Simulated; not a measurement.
# Density of states and valence spectrum of GeSe monolayer

GeSe monolayer, a = 3.820 Å and b = 4.380 Å in the plane. Calculated with the PBEsol functional (a plane-wave cutoff of 420 eV and 8 × 6 × 1 k-points). Each shell's density of states is weighted with its atomic cross section and broadened (Gaussian of 0.6 eV, Lorentzian of 0.05 eV growing by 0.03 eV per eV of depth). Atoms further below the surface count less.

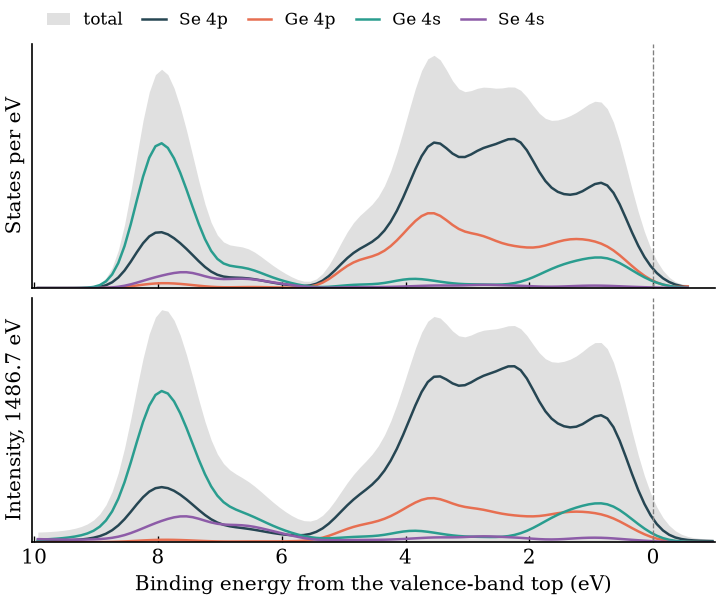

Of the filled states in the plot 21 % are Ge 4p, but they give 12 % of the intensity that these states yield at 1486.7 eV, since their cross section per electron is small. In the plot the spectrum peaks at 0.8 eV (Se 4p, 63 %), 2.2 eV (Se 4p, 81 %), 3.5 eV (Se 4p, 73 %) and 7.9 eV (Ge 4s, 65 %). Other strong lines lie outside the plot: Se 4s at 12.9 eV and Ge 3d at 24.4 eV. Measured levels of such inner shells lie deeper.

Kohn–Sham levels stand in for ionisation energies here, which is an approximation.

Cost of the run (SCF, states at listed k-points and DOS, PBEsol, GeSe, 4 atoms, k-mesh 8×6×1, cutoff 420 eV): 17 s of wall time on 4 threads of Arm Neoverse V2, shared host.
